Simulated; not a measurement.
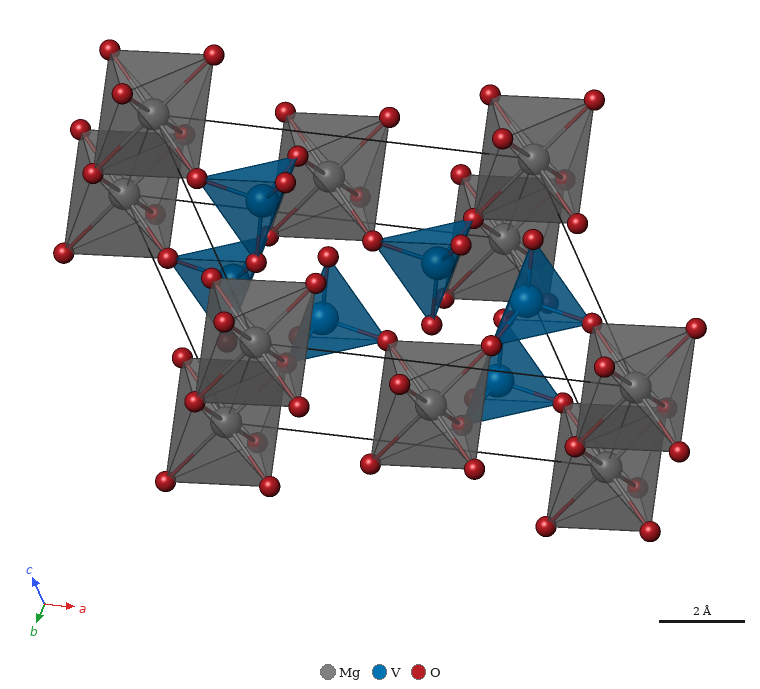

Figure 1. The structure as given in the input (polyhedral view of the cell 2 times as large as that of the calculation, set on its symmetry axes, seen at an oblique angle; polyhedra are completed across the faces of the cell). An atom can appear more than once, as a periodic image.

Geometry relaxation of MgV2O6 (part 1 of 2)

- system: MgV2O6 (C2/m, 9 atoms in the cell)
- method: DFT r2SCAN, scalar-relativistic, plane waves, PAW, no spin polarisation

The structure derives from an entry of the Crystallography Open Database. It belongs to a series of runs on one base structure; here: volume × 0.97, shape and atoms relaxed.

**Input**
```yaml
crystal:
  lattice:
    - [4.6156643038, -1.7022740433, 0.0045417107]
    - [4.6156643038, 1.7022740433, 0.0045417107]
    - [-2.4774596449, 0.0, 6.2402155726]
  atoms:
    - { symbol: Mg, position: [0.0, 0.0, 0.0] }
    - { symbol: V, position: [0.8048775854, 0.8048775854, 0.3404779169] }
    - { symbol: V, position: [0.1951224146, 0.1951224146, 0.6595220831] }
    - { symbol: O, position: [0.9584613574, 0.9584613574, 0.2734669917] }
    - { symbol: O, position: [0.0415386426, 0.0415386426, 0.7265330083] }
    - { symbol: O, position: [0.6915275767, 0.6915275767, 0.5636011711] }
    - { symbol: O, position: [0.3084724233, 0.3084724233, 0.4363988289] }
    - { symbol: O, position: [0.651197212, 0.651197212, 0.1146130278] }
    - { symbol: O, position: [0.348802788, 0.348802788, 0.8853869722] }
basis:
  ecutwfc: 500
kpoints:
  mp_grid: { grid: [8, 8, 4] }
hamiltonian:
  xc: r2scan
scf:
  occupations: { method: gaussian, width: 0.02 }
output:
  forces: true
  stress: true
  eigenvalues: true
  write_density: true
  write_potential: true
  elf: true
  volumetric_format: npy
relax:
  adjacent_minimum: "off"
  f_tol: 0.01
  max_steps: 30
  cell: { stress_tol: 0.1, fix: [volume] }
```

Run as:
```bash
dft run input.yaml --threads 2 --pin off --max-ram 5120MiB --backend cpu --events-out ev --progress --plain --runs-dir out
```

**The program's output**
```
Engine: dft, x86_64-unknown-linux-gnu
Pseudopotentials: kind: paw
Pseudopotential: Mg, paw, valence charge 10, recommended cutoff 500 eV (meta_gga), Mg.paw
Pseudopotential: V, paw, valence charge 13, recommended cutoff 500 eV (meta_gga), V.paw
Pseudopotential: O, paw, valence charge 6, recommended cutoff 500 eV (meta_gga), O.paw
Functional definition: r2SCAN
  parameter k0 = 0.174
  parameter k1 = 0.065
  parameter a1 = 4.9479
  exchange = r2scan_x(k0 = k0, k1 = k1, a1 = a1)
  correlation = r2scan_c
Crystal: 9 atoms, lattice volume = 98.099 Å³
Basis set: ecut = 500 eV, 2493 PW (Γ), exchange–correlation on 144×144×200 points (64 copies of the dense FFT grid, shifted against one another)
Bands: 45, of which v1, the nominal top of the filled ones, is band 36 counted from 1 (35 counted from 0)
Symmetry: 4 space group operations
Space group: C2/m (ITA 12), of the structure as read, at distance tolerance 4.6e-5 Å
k-points: 78 of 256
Non-local potential: Mg, projectors of the file, l = 0: 3, l = 1: 2, l = 2: 1
Non-local potential: V, projectors of the file, l = 0: 3, l = 1: 2, l = 2: 3, l = 3: 1
Non-local potential: O, projectors of the file, l = 0: 2, l = 1: 2, l = 2: 1
PAW form: soft (Blöchl's): semilocal exchange-correlation on the pseudo side does not see the compensation charge
PAW frozen core: Mg, regenerated for the run's functional (the file was generated under x = pbe(κ = 0.804, μ = 0.2195149727645171), c = pbe(β = 0.06672455060314922))
PAW frozen core: V, regenerated for the run's functional (the file was generated under x = pbe(κ = 0.804, μ = 0.2195149727645171), c = pbe(β = 0.06672455060314922))
PAW frozen core: O, regenerated for the run's functional (the file was generated under x = pbe(κ = 0.804, μ = 0.2195149727645171), c = pbe(β = 0.06672455060314922))
PAW one-centre angular grid: Mg, 302 points (default); XC on 224 Gauss nodes
PAW one-centre angular grid: V, 590 points (default); XC on 160 Gauss nodes
PAW one-centre angular grid: O, 302 points (default); XC on 160 Gauss nodes
Initial density: superposition of atomic densities (neutral atoms: chi_scale 0, normalization atom), corrected by the library's trained network
Initial wavefunctions: pseudopotential atomic-orbital guess
Functional: x = r2scan, c = r2scan; τ floored in thin density (d = 2e-4 eV/Å³)
SCF iter   1: F=—  HF=-11180.301762 eV  |F-HF|=—  |Δ(HF+E_count)|=         —  Δρ=3.10e-2  dr2=1.16e0  dr2_τ=6.36e-1  ethr=1.77e-3  ⟨swp⟩=6.4  Hψ=12875  notcnv=0
preconditioner: auto → Resta (q_TF=auto, 2.591 Å⁻¹)  ε∞=6.3  [insulator: Δε(μ)=3.626 eV  Ē_g=11.318 eV  σ=0.020 eV  W_gap=1.00  n_scr=24 (ndim 8)  ℏωp=26.0 eV  f_vac=0.057  D(μ)=0.00/eV (n_scr^D=0)  ε∞_Penn≈6.3]
SCF iter   2: F=—  HF=-11180.435369 eV  |F-HF|=—  |Δ(HF+E_count)|=   1.34e-1  Δρ=2.91e-2  dr2=8.04e-1  dr2_τ=9.38e-2  ethr=1.61e-3  ⟨swp⟩=2.6  Hψ=6417  notcnv=0  defer=251
SCF iter   3: F=—  HF=-11180.338943 eV  |F-HF|=—  |Δ(HF+E_count)|=   9.64e-2  Δρ=4.72e-3  dr2=1.37e-2  dr2_τ=1.12e-3  ethr=1.12e-3  ⟨swp⟩=2.0  Hψ=5108  notcnv=0  defer=251
SCF iter   4: F=—  HF=-11180.340715 eV  |F-HF|=—  |Δ(HF+E_count)|=   1.77e-3  Δρ=2.45e-3  dr2=5.79e-3  dr2_τ=5.89e-4  ethr=1.91e-5  ⟨swp⟩=2.0  Hψ=5138  notcnv=0  defer=251
SCF iter   5: F=—  HF=-11180.340467 eV  |F-HF|=—  |Δ(HF+E_count)|=   2.48e-4  Δρ=8.76e-4  dr2=8.27e-4  dr2_τ=4.89e-5  ethr=8.04e-6  ⟨swp⟩=2.2  Hψ=4697  notcnv=0  defer=251
SCF iter   6: F=—  HF=-11180.340405 eV  |F-HF|=—  |Δ(HF+E_count)|=   6.12e-5  Δρ=1.98e-4  dr2=4.90e-5  dr2_τ=3.32e-6  ethr=1.15e-6  ⟨swp⟩=2.0  Hψ=4153  notcnv=0  defer=251
SCF iter   7: F=—  HF=-11180.340410 eV  |F-HF|=—  |Δ(HF+E_count)|=   4.60e-6  Δρ=1.06e-4  dr2=1.32e-5  dr2_τ=7.98e-7  ethr=6.81e-8  ⟨swp⟩=2.6  Hψ=5295  notcnv=0  defer=251
SCF iter   8: F=—  HF=-11180.340409 eV  |F-HF|=—  |Δ(HF+E_count)|=   7.22e-7  Δρ=6.14e-5  dr2=3.37e-6  dr2_τ=4.46e-7  ethr=1.83e-8  ⟨swp⟩=2.0  Hψ=4787  notcnv=0  defer=251
SCF iter   9: F=—  HF=-11180.340409 eV  |F-HF|=—  |Δ(HF+E_count)|=   4.47e-7  Δρ=2.38e-5  dr2=6.41e-7  dr2_τ=2.61e-8  ethr=4.69e-9  ⟨swp⟩=2.0  Hψ=4631  notcnv=0  defer=251
SCF iter  10: F=-11180.340409 eV  HF=-11180.340409 eV  |F-HF|=2.14e-9  |Δ(HF+E_count)|=   2.65e-8  Δρ=3.21e-6  dr2=1.03e-8  dr2_τ=5.38e-10  ethr=1.39e-10  ⟨swp⟩=12.0  Hψ=23819  notcnv=0
SCF 1 converged in 10 iterations: F = -11180.340409 eV  dr2 = 1.03e-8
  greatest PAW one-centre occupation: 1.000 electrons in one spin orbital (limit 2), on the Mg atom at site 0 (counted from 0), in its partial waves of l = 0
relax step   1: F+E_penalty+E_count = -11180.34040868 eV  Δ(F+E_penalty+E_count) = +0.000e0 eV  max|allowed force component| = 6.760e-1 eV/Å  Δτ_max = 0.0000 Å  P = +6.550 GPa  Ω = 98.099 Å³  fix = [volume]  reactions: volume +6.550 GPa  (10 SCF iters, dr2 threshold 1.00e-7 eV, accepted)
Basis set: ecut = 500 eV, 2495 PW (Γ), exchange–correlation on 144×144×200 points (64 copies of the dense FFT grid, shifted against one another)
Initial density: handed on by an earlier stage of this run
Initial wavefunctions: those handed on with the density
iter 1 solved again at ethr=1.18e-5 eV; its pass at ethr=3.10e-3 eV (dr2=8.53e-3 eV) is discarded
SCF iter   1: F=—  HF=-11180.365737 eV  |F-HF|=—  |Δ(HF+E_count)|=         —  Δρ=3.05e-3  dr2=8.76e-3  dr2_τ=8.97e-2  ethr=1.18e-5  ⟨swp⟩=1.9  Hψ=15545  notcnv=0
preconditioner: auto → Resta (q_TF=auto, 2.591 Å⁻¹)  ε∞=6.7  [insulator: Δε(μ)=3.097 eV  Ē_g=10.847 eV  σ=0.020 eV  W_gap=1.00  n_scr=24 (ndim 8)  ℏωp=26.0 eV  f_vac=0.056  D(μ)=0.00/eV (n_scr^D=0)  ε∞_Penn≈6.7]
SCF iter   2: F=—  HF=-11180.369753 eV  |F-HF|=—  |Δ(HF+E_count)|=   4.02e-3  Δρ=2.10e-3  dr2=3.31e-3  dr2_τ=4.56e-4  ethr=1.18e-5  ⟨swp⟩=2.0  Hψ=6552  notcnv=0
SCF iter   3: F=—  HF=-11180.369437 eV  |F-HF|=—  |Δ(HF+E_count)|=   3.16e-4  Δρ=1.08e-3  dr2=1.19e-3  dr2_τ=9.46e-5  ethr=4.60e-6  ⟨swp⟩=2.0  Hψ=5510  notcnv=0
SCF iter   4: F=—  HF=-11180.369358 eV  |F-HF|=—  |Δ(HF+E_count)|=   7.86e-5  Δρ=5.91e-4  dr2=3.11e-4  dr2_τ=2.85e-5  ethr=1.65e-6  ⟨swp⟩=1.9  Hψ=3583  notcnv=0
SCF iter   5: F=—  HF=-11180.369342 eV  |F-HF|=—  |Δ(HF+E_count)|=   1.63e-5  Δρ=1.66e-4  dr2=2.11e-5  dr2_τ=2.23e-6  ethr=4.32e-7  ⟨swp⟩=2.1  Hψ=4677  notcnv=0
SCF iter   6: F=—  HF=-11180.369351 eV  |F-HF|=—  |Δ(HF+E_count)|=   9.09e-6  Δρ=6.43e-5  dr2=3.93e-6  dr2_τ=3.15e-7  ethr=2.93e-8  ⟨swp⟩=2.4  Hψ=5259  notcnv=0
SCF iter   7: F=-11180.369352 eV  HF=-11180.369353 eV  |F-HF|=5.61e-7  |Δ(HF+E_count)|=   1.29e-6  Δρ=3.22e-5  dr2=8.99e-7  dr2_τ=1.25e-7  ethr=1.25e-9  ⟨swp⟩=10.4  Hψ=24687  notcnv=0
SCF 2 converged in 7 iterations: F = -11180.369352 eV  dr2 = 8.99e-7
relax step   2: F+E_penalty+E_count = -11180.36935200 eV  Δ(F+E_penalty+E_count) = -2.894e-2 eV  max|allowed force component| = 3.350e-1 eV/Å  Δτ_max = 0.0230 Å  P = +4.438 GPa  Ω = 98.099 Å³  energy of the carried Pulay correction = -3.718e-17 eV  fix = [volume]  reactions: volume +4.438 GPa  (7 SCF iters, dr2 threshold 9.00e-7 eV, accepted)
iter 1 solved again at ethr=1.73e-5 eV; its pass at ethr=3.10e-3 eV (dr2=1.25e-2 eV) is discarded
SCF iter   1: F=—  HF=-11180.365536 eV  |F-HF|=—  |Δ(HF+E_count)|=         —  Δρ=4.14e-3  dr2=1.28e-2  dr2_τ=1.87e-1  ethr=1.73e-5  ⟨swp⟩=1.8  Hψ=15638  notcnv=0
preconditioner: auto → Resta (q_TF=auto, 2.591 Å⁻¹)  ε∞=6.8  [insulator: Δε(μ)=3.012 eV  Ē_g=10.747 eV  σ=0.020 eV  W_gap=1.00  n_scr=24 (ndim 8)  ℏωp=26.0 eV  f_vac=0.054  D(μ)=0.00/eV (n_scr^D=0)  ε∞_Penn≈6.8]
SCF iter   2: F=—  HF=-11180.383463 eV  |F-HF|=—  |Δ(HF+E_count)|=   1.79e-2  Δρ=2.52e-3  dr2=4.49e-3  dr2_τ=6.58e-4  ethr=1.73e-5  ⟨swp⟩=2.0  Hψ=6942  notcnv=0
SCF iter   3: F=—  HF=-11180.383250 eV  |F-HF|=—  |Δ(HF+E_count)|=   2.13e-4  Δρ=1.65e-3  dr2=2.62e-3  dr2_τ=2.33e-4  ethr=6.24e-6  ⟨swp⟩=2.0  Hψ=5656  notcnv=0
SCF iter   4: F=—  HF=-11180.383027 eV  |F-HF|=—  |Δ(HF+E_count)|=   2.22e-4  Δρ=5.05e-4  dr2=2.57e-4  dr2_τ=4.26e-5  ethr=3.64e-6  ⟨swp⟩=2.0  Hψ=5478  notcnv=0
SCF iter   5: F=—  HF=-11180.383037 eV  |F-HF|=—  |Δ(HF+E_count)|=   9.56e-6  Δρ=1.91e-4  dr2=2.36e-5  dr2_τ=2.72e-6  ethr=3.57e-7  ⟨swp⟩=2.3  Hψ=5016  notcnv=0
SCF iter   6: F=—  HF=-11180.383049 eV  |F-HF|=—  |Δ(HF+E_count)|=   1.18e-5  Δρ=6.97e-5  dr2=5.79e-6  dr2_τ=4.52e-7  ethr=3.27e-8  ⟨swp⟩=2.0  Hψ=5238  notcnv=0
SCF iter   7: F=-11180.383049 eV  HF=-11180.383049 eV  |F-HF|=7.44e-8  |Δ(HF+E_count)|=   7.88e-8  Δρ=2.58e-5  dr2=5.34e-7  dr2_τ=5.65e-8  ethr=1.25e-9  ⟨swp⟩=7.4  Hψ=23774  notcnv=0
SCF 3 converged in 7 iterations: F = -11180.383049 eV  dr2 = 5.34e-7
relax step   3: F+E_penalty+E_count = -11180.38304880 eV  Δ(F+E_penalty+E_count) = -1.370e-2 eV  max|allowed force component| = 6.454e-2 eV/Å  Δτ_max = 0.0317 Å  P = +2.229 GPa  Ω = 98.099 Å³  energy of the carried Pulay correction = +2.479e-17 eV  fix = [volume]  reactions: volume +2.229 GPa  (7 SCF iters, dr2 threshold 9.00e-7 eV, accepted)
Basis set: ecut = 500 eV, 2489 PW (Γ), exchange–correlation on 144×144×200 points (64 copies of the dense FFT grid, shifted against one another)
iter 1 solved again at ethr=4.24e-5 eV; its pass at ethr=3.10e-3 eV (dr2=3.05e-2 eV) is discarded
SCF iter   1: F=—  HF=-11180.280229 eV  |F-HF|=—  |Δ(HF+E_count)|=         —  Δρ=6.94e-3  dr2=3.09e-2  dr2_τ=3.58e-1  ethr=4.24e-5  ⟨swp⟩=1.6  Hψ=16802  notcnv=0
preconditioner: auto → Resta (q_TF=auto, 2.591 Å⁻¹)  ε∞=6.9  [insulator: Δε(μ)=2.991 eV  Ē_g=10.712 eV  σ=0.020 eV  W_gap=1.00  n_scr=24 (ndim 8)  ℏωp=26.0 eV  f_vac=0.057  D(μ)=0.00/eV (n_scr^D=0)  ε∞_Penn≈6.9]
SCF iter   2: F=—  HF=-11180.383033 eV  |F-HF|=—  |Δ(HF+E_count)|=   1.03e-1  Δρ=3.40e-3  dr2=4.79e-3  dr2_τ=1.59e-3  ethr=4.24e-5  ⟨swp⟩=2.8  Hψ=7074  notcnv=0
SCF iter   3: F=—  HF=-11180.383619 eV  |F-HF|=—  |Δ(HF+E_count)|=   5.86e-4  Δρ=1.66e-3  dr2=1.71e-3  dr2_τ=2.39e-4  ethr=6.65e-6  ⟨swp⟩=2.7  Hψ=5569  notcnv=0
SCF iter   4: F=—  HF=-11180.383804 eV  |F-HF|=—  |Δ(HF+E_count)|=   1.86e-4  Δρ=4.38e-4  dr2=1.85e-4  dr2_τ=1.93e-5  ethr=2.37e-6  ⟨swp⟩=2.0  Hψ=5557  notcnv=0
SCF iter   5: F=—  HF=-11180.383800 eV  |F-HF|=—  |Δ(HF+E_count)|=   4.32e-6  Δρ=2.97e-4  dr2=8.00e-5  dr2_τ=6.37e-6  ethr=2.57e-7  ⟨swp⟩=2.3  Hψ=4967  notcnv=0
SCF iter   6: F=—  HF=-11180.383798 eV  |F-HF|=—  |Δ(HF+E_count)|=   1.91e-6  Δρ=9.03e-5  dr2=9.64e-6  dr2_τ=8.37e-7  ethr=1.11e-7  ⟨swp⟩=2.4  Hψ=4152  notcnv=0
SCF iter   7: F=—  HF=-11180.383798 eV  |F-HF|=—  |Δ(HF+E_count)|=   2.71e-7  Δρ=4.39e-5  dr2=2.61e-6  dr2_τ=1.61e-7  ethr=1.34e-8  ⟨swp⟩=2.2  Hψ=4748  notcnv=0
SCF iter   8: F=-11180.383798 eV  HF=-11180.383798 eV  |F-HF|=1.92e-7  |Δ(HF+E_count)|=   1.88e-7  Δρ=2.12e-5  dr2=3.87e-7  dr2_τ=4.65e-8  ethr=6.84e-10  ⟨swp⟩=7.0  Hψ=23303  notcnv=0
SCF 4 converged in 8 iterations: F = -11180.383798 eV  dr2 = 3.87e-7
relax step   4: F+E_penalty+E_count = -11180.38379752 eV  Δ(F+E_penalty+E_count) = -7.487e-4 eV  max|allowed force component| = 4.443e-1 eV/Å  Δτ_max = 0.0410 Å  P = +1.632 GPa  Ω = 98.099 Å³  energy of the carried Pulay correction = +2.479e-17 eV  fix = [volume]  reactions: volume +1.632 GPa  (8 SCF iters, dr2 threshold 4.93e-7 eV, accepted)
iter 1 solved again at ethr=4.10e-6 eV; its pass at ethr=3.10e-3 eV (dr2=2.95e-3 eV) is discarded
SCF iter   1: F=—  HF=-11180.378003 eV  |F-HF|=—  |Δ(HF+E_count)|=         —  Δρ=2.44e-3  dr2=2.72e-3  dr2_τ=3.53e-2  ethr=4.10e-6  ⟨swp⟩=2.1  Hψ=14657  notcnv=0
preconditioner: auto → Resta (q_TF=auto, 2.591 Å⁻¹)  ε∞=6.9  [insulator: Δε(μ)=2.946 eV  Ē_g=10.717 eV  σ=0.020 eV  W_gap=1.00  n_scr=24 (ndim 8)  ℏωp=26.0 eV  f_vac=0.056  D(μ)=0.00/eV (n_scr^D=0)  ε∞_Penn≈6.9]
SCF iter   2: F=—  HF=-11180.388683 eV  |F-HF|=—  |Δ(HF+E_count)|=   1.07e-2  Δρ=1.13e-3  dr2=3.80e-4  dr2_τ=1.40e-4  ethr=3.78e-6  ⟨swp⟩=2.0  Hψ=6942  notcnv=0
SCF iter   3: F=—  HF=-11180.388806 eV  |F-HF|=—  |Δ(HF+E_count)|=   1.23e-4  Δρ=5.75e-4  dr2=1.53e-4  dr2_τ=2.48e-5  ethr=5.28e-7  ⟨swp⟩=2.1  Hψ=6207  notcnv=0
SCF iter   4: F=—  HF=-11180.388877 eV  |F-HF|=—  |Δ(HF+E_count)|=   7.13e-5  Δρ=4.57e-4  dr2=2.16e-4  dr2_τ=1.59e-5  ethr=2.12e-7  ⟨swp⟩=2.7  Hψ=6578  notcnv=0
SCF iter   5: F=—  HF=-11180.388852 eV  |F-HF|=—  |Δ(HF+E_count)|=   2.44e-5  Δρ=7.61e-5  dr2=5.28e-6  dr2_τ=4.04e-7  ethr=2.12e-7  ⟨swp⟩=2.1  Hψ=4275  notcnv=0
SCF iter   6: F=—  HF=-11180.388853 eV  |F-HF|=—  |Δ(HF+E_count)|=   6.40e-7  Δρ=3.36e-5  dr2=1.20e-6  dr2_τ=9.56e-8  ethr=7.34e-9  ⟨swp⟩=2.0  Hψ=5027  notcnv=0
SCF iter   7: F=-11180.388853 eV  HF=-11180.388853 eV  |F-HF|=4.09e-9  |Δ(HF+E_count)|=   5.89e-8  Δρ=8.28e-6  dr2=7.27e-8  dr2_τ=4.29e-9  ethr=1.25e-9  ⟨swp⟩=8.7  Hψ=21770  notcnv=0
SCF 5 converged in 7 iterations: F = -11180.388853 eV  dr2 = 7.27e-8
relax step   5: F+E_penalty+E_count = -11180.38885320 eV  Δ(F+E_penalty+E_count) = -5.056e-3 eV  max|allowed force component| = 2.405e-2 eV/Å  Δτ_max = 0.0133 Å  P = +1.522 GPa  Ω = 98.099 Å³  energy of the carried Pulay correction = -1.239e-17 eV  fix = [volume]  reactions: volume +1.522 GPa  (7 SCF iters, dr2 threshold 9.00e-7 eV, accepted)
iter 1 solved again at ethr=4.71e-8 eV; its pass at ethr=3.10e-3 eV (dr2=3.39e-5 eV) is discarded
SCF iter   1: F=—  HF=-11180.388842 eV  |F-HF|=—  |Δ(HF+E_count)|=         —  Δρ=2.31e-4  dr2=3.42e-5  dr2_τ=9.77e-4  ethr=4.71e-8  ⟨swp⟩=2.0  Hψ=15835  notcnv=0
preconditioner: auto → Resta (q_TF=auto, 2.591 Å⁻¹)  ε∞=6.9  [insulator: Δε(μ)=2.948 eV  Ē_g=10.712 eV  σ=0.020 eV  W_gap=1.00  n_scr=24 (ndim 8)  ℏωp=26.0 eV  f_vac=0.057  D(μ)=0.00/eV (n_scr^D=0)  ε∞_Penn≈6.9]
SCF iter   2: F=—  HF=-11180.388990 eV  |F-HF|=—  |Δ(HF+E_count)|=   1.48e-4  Δρ=1.26e-4  dr2=1.18e-5  dr2_τ=1.28e-6  ethr=4.71e-8  ⟨swp⟩=2.0  Hψ=6240  notcnv=0
SCF iter   3: F=—  HF=-11180.388990 eV  |F-HF|=—  |Δ(HF+E_count)|=   8.89e-8  Δρ=9.46e-5  dr2=8.65e-6  dr2_τ=7.79e-7  ethr=1.64e-8  ⟨swp⟩=2.0  Hψ=5181  notcnv=0
SCF iter   4: F=—  HF=-11180.388990 eV  |F-HF|=—  |Δ(HF+E_count)|=   7.18e-7  Δρ=4.36e-5  dr2=2.23e-6  dr2_τ=2.14e-7  ethr=1.20e-8  ⟨swp⟩=2.4  Hψ=5235  notcnv=0
SCF iter   5: F=—  HF=-11180.388990 eV  |F-HF|=—  |Δ(HF+E_count)|=   6.91e-8  Δρ=1.42e-5  dr2=1.52e-7  dr2_τ=1.40e-8  ethr=3.09e-9  ⟨swp⟩=1.4  Hψ=3568  notcnv=0
SCF iter   6: F=—  HF=-11180.388990 eV  |F-HF|=—  |Δ(HF+E_count)|=   6.46e-8  Δρ=7.34e-6  dr2=7.49e-8  dr2_τ=6.08e-9  ethr=6.08e-11  ⟨swp⟩=8.0  Hψ=19691  notcnv=0
SCF iter   7: F=-11180.388990 eV  HF=-11180.388990 eV  |F-HF|=2.06e-10  |Δ(HF+E_count)|=   7.06e-9  Δρ=2.38e-6  dr2=4.50e-9  dr2_τ=3.36e-10  ethr=6.08e-11  ⟨swp⟩=7.7  Hψ=19142  notcnv=0
SCF 6 converged in 7 iterations: F = -11180.388990 eV  dr2 = 4.50e-9
relax step   6: F+E_penalty+E_count = -11180.38898960 eV  Δ(F+E_penalty+E_count) = -1.364e-4 eV  max|allowed force component| = 9.733e-3 eV/Å  Δτ_max = 0.0027 Å  P = +1.500 GPa  Ω = 98.099 Å³  energy of the carried Pulay correction = +2.479e-17 eV  fix = [volume]  reactions: volume +1.500 GPa  (7 SCF iters, dr2 threshold 4.37e-8 eV, accepted)
Basis set: ecut = 500 eV, 2489 PW (Γ), exchange–correlation on 160×160×200 points (64 copies of the dense FFT grid, shifted against one another)
Initial wavefunctions: pseudopotential atomic-orbital guess (no wavefunctions were taken with the density)
iter 1 solved again at ethr=1.87e-8 eV; its pass at ethr=3.10e-3 eV (dr2=1.35e-5 eV) is discarded
SCF iter   1: F=—  HF=-11180.388832 eV  |F-HF|=—  |Δ(HF+E_count)|=         —  Δρ=1.27e-4  dr2=6.91e-7  dr2_τ=3.36e-6  ethr=1.87e-8  ⟨swp⟩=3.6  Hψ=23340  notcnv=0
preconditioner: auto → Resta (q_TF=auto, 2.591 Å⁻¹)  ε∞=6.9  [insulator: Δε(μ)=2.947 eV  Ē_g=10.712 eV  σ=0.020 eV  W_gap=1.00  n_scr=24 (ndim 8)  ℏωp=26.0 eV  f_vac=0.056  D(μ)=0.00/eV (n_scr^D=0)  ε∞_Penn≈6.9]
SCF iter   2: F=—  HF=-11180.388887 eV  |F-HF|=—  |Δ(HF+E_count)|=   5.57e-5  Δρ=6.47e-5  dr2=1.89e-7  dr2_τ=1.81e-6  ethr=9.60e-10  ⟨swp⟩=2.0  Hψ=5271  notcnv=0
SCF iter   3: F=—  HF=-11180.388897 eV  |F-HF|=—  |Δ(HF+E_count)|=   9.41e-6  Δρ=9.06e-6  dr2=7.66e-8  dr2_τ=8.33e-9  ethr=2.62e-10  ⟨swp⟩=2.0  Hψ=5382  notcnv=0
SCF iter   4: F=—  HF=-11180.388897 eV  |F-HF|=—  |Δ(HF+E_count)|=   7.37e-9  Δρ=1.89e-6  dr2=1.78e-9  dr2_τ=5.47e-10  ethr=1.06e-10  ⟨swp⟩=2.2  Hψ=4411  notcnv=0
SCF iter   5: F=—  HF=-11180.388897 eV  |F-HF|=—  |Δ(HF+E_count)|=  5.98e-10  Δρ=1.05e-6  dr2=5.13e-10  dr2_τ=1.85e-10  ethr=1.00e-12  ⟨swp⟩=6.4  Hψ=16767  notcnv=0
SCF iter   6: F=-11180.388897 eV  HF=-11180.388897 eV  |F-HF|=5.28e-11  |Δ(HF+E_count)|=  6.33e-10  Δρ=2.55e-7  dr2=4.94e-11  dr2_τ=1.67e-11  ethr=1.00e-12  ⟨swp⟩=6.0  Hψ=15372  notcnv=0
SCF 7 converged in 6 iterations: F = -11180.388897 eV  dr2 = 4.94e-11
relax step   7: F+E_penalty+E_count = -11180.38889677 eV  Δ(F+E_penalty+E_count) = +9.283e-5 eV  max|allowed force component| = 9.460e-3 eV/Å  Δτ_max = 0.0000 Å  P = +1.496 GPa  Ω = 98.099 Å³  fix = [volume]  reactions: volume +1.496 GPa  stress off target by 4.66e-2 GPa on what of the cell is left free  SCF on the basis re-selected at this cell (its energy is not comparable with the rows above)  (6 SCF iters)
```

Run time: the r2SCAN fixed-volume relaxation behind this (9 atoms in its input) needed 5.6 min of wall time on 2 threads of Intel Xeon at 2.5 GHz (Skylake/Cascade Lake), with a peak memory of 0.96 GiB. The host was shared, and the program was a development build.
